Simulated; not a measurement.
# Te₂I: crystal structure

Te₂I, orthorhombic, space group Pnma (No. 62), a = 15.322 Å, b = 4.097 Å and c = 13.613 Å. Cell and atoms were relaxed with PBEsol.

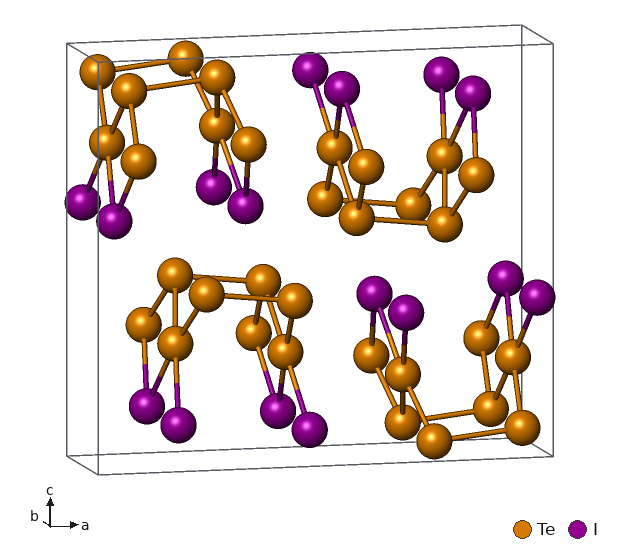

Thin lines mark the conventional cell. Atoms beyond the cell are drawn where they complete the neighbours of those inside.

Of the 16 Te atoms in the cell, 8 have two Te and two I neighbours, 2.85–3.15 Å away, in a flat square. The other 8 have three Te neighbours, 2.85–2.98 Å away. Each I is bound to two Te. The bonds drawn link the atoms into chains.

The conventional cell holds 8 formula units in 854.5 Å³, which makes a density of 5.94 g/cm³. Whether Te₂I takes this structure at room conditions isn't tested here.

The run (cell relaxation, PBEsol, Te2I, 24 atoms, k-mesh 2×7×2, cutoff 420 eV) took 13 min on 4 threads of Arm Neoverse V2, shared host.
